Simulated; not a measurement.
# Ti(110) (Im-3m bulk, 4 atomic planes (those closer than 0.6 Å count as one), 7 Å) with one Mo in place of Ti in a 2 × 2 cell: simulated STM

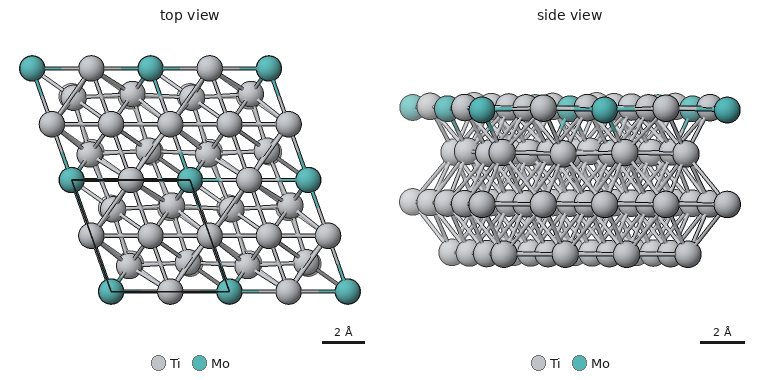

The relaxed structure from above and from the side.

All numbers here come from DFT PBE, scalar-relativistic, plane waves, PAW. Cutoff 420 eV, 11 × 11 k-points, Gaussian smearing 0.1 eV, dipole correction. The slab is a cut without reconstruction beyond its cell, at the source's lattice constants, with its lower half held fixed and the rest relaxed. The defects repeat every 5.7 Å and interact, so states at the Fermi level and the work function belong to this dense array. This isn't the element's usual hcp form. No spin polarisation; a magnetic state wasn't tried and may lie lower. The run warns that the functional's potential is rough in the thin density of the vacuum, where the tip is; weak contrasts and barriers may feel it.

The STM signal is simulated in the Tersoff–Hamann approximation. Bias windows are sharp sums over the levels of the k mesh.

```xyz
16
Lattice="5.6846 0.0000 0.0000 -1.8949 5.3595 0.0000 0.0000 0.0000 23.9622" Properties=species:S:1:pos:R:3 pbc="T T T"
Ti    0.9474    1.3399    8.5000
Ti    0.0000    4.0196    8.5000
Ti    3.7897    1.3399    8.5000
Ti    2.8423    4.0196    8.5000
Ti    0.0000    0.0000   10.8207
Ti   -0.9474    2.6797   10.8207
Ti    2.8423    0.0000   10.8207
Ti    1.8949    2.6797   10.8207
Ti    0.8687    1.2285   13.2080
Ti    0.0985    3.9499   13.1450
Ti    3.6912    1.4095   13.1450
Ti    2.9211    4.1310   13.2080
Mo    0.0000    0.0000   15.1920
Ti   -0.9474    2.6797   15.2738
Ti    2.8423    0.0000   15.2738
Ti    1.8949    2.6797   15.2612
```

## 1. The defect in the image

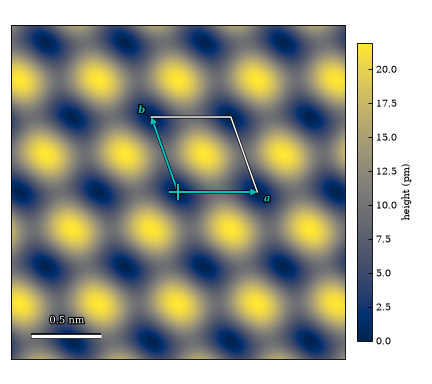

Constant-current image at a set point of 5.0 × 10⁻⁵ e/Å³, sample bias +1.50 V, of Ti(110) (Im-3m bulk, 4 atomic planes (those closer than 0.6 Å count as one), 7 Å) with one defect or adsorbate in every 2 × 2 cell; the cross marks its site, and a white outline, where drawn, is that cell.

Question: The feature is Mo in place of Ti. How does it appear?

Answer: Its site appears as a dip 22 pm below the bright spots that ring it, and 17 pm below the mean of the area farther than 2.7 Å from it. The brightest spots lie over some of the top Ti atoms; the darkest points are over the Mo dopant.

## 2. One image

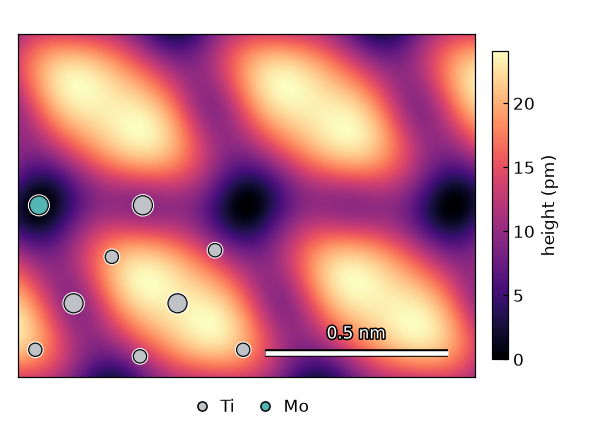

Constant-current image at a set point of 2.9 × 10⁻⁴ e/Å³ of this surface, sample bias +0.50 V. The atoms seen from above are drawn over one corner (deeper ones smaller).

Question: Assign the bright and dark features to the surface structure.

Answer: The brightest spots lie over points just beside the top Ti atoms; the darkest points are over the Mo dopant. The corrugation is 24 pm at a mean tip height of 3.5 Å.

## 3. Approach curves

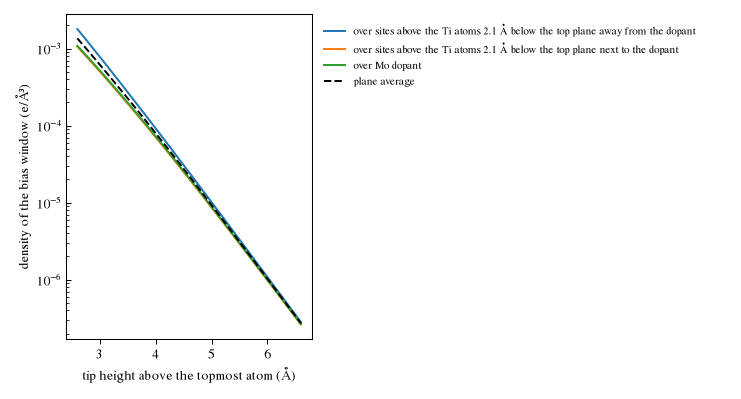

Approach curves over this surface at a sample bias of −0.25 V.

Question: How fast does the current decay, and what apparent barrier height does that imply?

Answer: Near 4 Å the plane average falls as exp(−2.10 z/Å), a factor of 8.2 per ångström, which gives an apparent barrier of 4.2 eV (0.952 eV Å² times the slope squared). The vacuum level lies 4.31 eV above zero bias. The curve is still bending at 4 Å, since the potential hasn't yet risen to the vacuum level: further out the slope reaches 2.22 per Å, an apparent barrier of 4.7 eV. That far value is above 4.31 eV.

## 4. States by depth

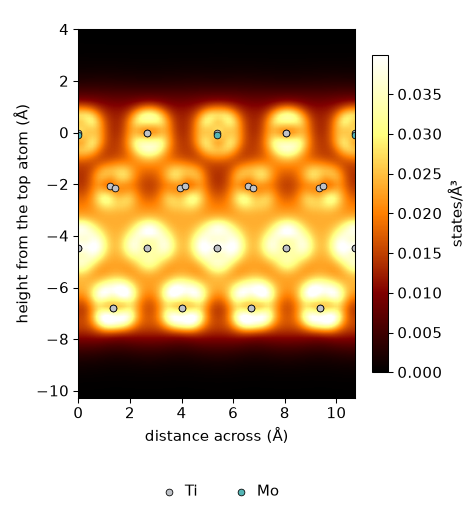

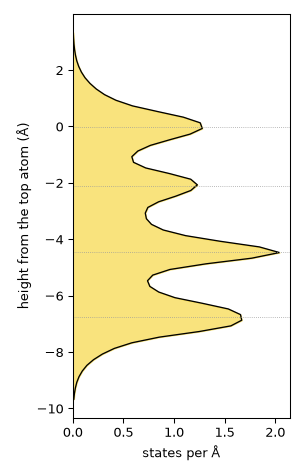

Density of all states between −0.50 and −0.25 eV (zero: the Fermi level) of this surface: side view, averaged along the second cell vector, and the full density summed over planes, the part near the nuclei included (dotted lines mark the atomic planes).

The first picture shows the smooth PAW orbitals' density alone, which lacks about 26 % of these states' charge, near the nuclei; the shares below count all of it.

Question: How is this energy window spread over the atomic planes?

Answer: The window holds 9.7 states per cell. Shares by plane (space cut midway between planes), top to bottom: Ti3Mo 21 %, Ti (4 atoms) 20 %, Ti (4 atoms) 29 %, Ti (4 atoms) 29 %; the outer planes' shares include the vacuum, and density in a gap between layers is shared out between the planes on either side.

## 5. Bias series

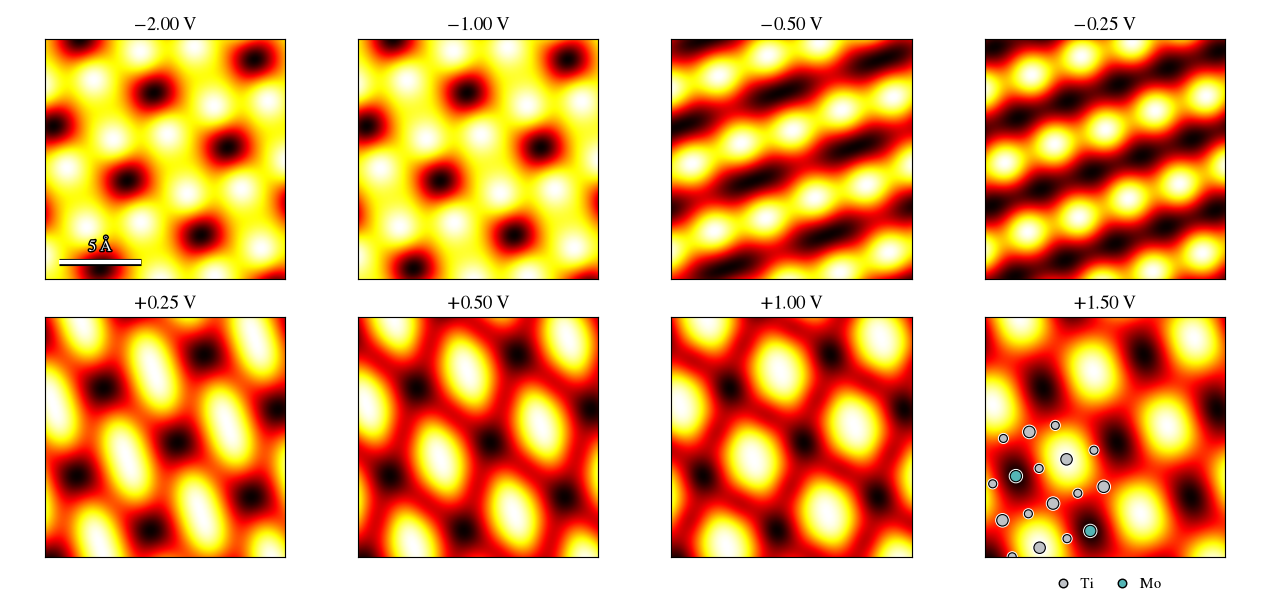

Constant-current images of this surface at 8 sample biases, each on its own colour scale; the last has the atoms seen from above drawn over one corner (deeper ones smaller).

Question: How do the images change with bias?

Answer:
```csv
bias,set point (e/Å³),corrugation,brightest over
−2.00 V,5.7 × 10⁻⁵,8 pm,sites above the Ti atoms 2.1 Å below the top plane away from the dopant
−1.00 V,5.4 × 10⁻⁵,8 pm,sites above the Ti atoms 2.1 Å below the top plane away from the dopant
−0.50 V,3.9 × 10⁻⁵,12 pm,sites above the Ti atoms 2.1 Å below the top plane away from the dopant
−0.25 V,2.8 × 10⁻⁵,10 pm,sites above the Ti atoms 2.1 Å below the top plane away from the dopant
+0.25 V,2.2 × 10⁻⁵,16 pm,some of the top Ti atoms
+0.50 V,3.6 × 10⁻⁵,14 pm,some of the top Ti atoms
+1.00 V,7.0 × 10⁻⁵,13 pm,some of the top Ti atoms
+1.50 V,1.3 × 10⁻⁴,25 pm,some of the top Ti atoms
```

The slab has states at the Fermi level, so this model gives a current down to small biases. Its work function (top face) is 4.31 eV.

The weakest contrasts here depend on the k mesh and on the tip.

Of two timed runs behind this (inputs of 16 atoms), the shorter took 1.8 min of wall time and the longer 3.8 min, on 4 threads of Intel Xeon Platinum 8259CL (Skylake/Cascade Lake). Of these: PBE relaxation, 1.8 min. Launch command: `dft run input.yaml --threads 4 --pin off --max-ram 8847MiB --backend cpu --events-out ev --progress --plain --runs-dir out`. The hosts were shared, so the times are rough. The program was a development build.
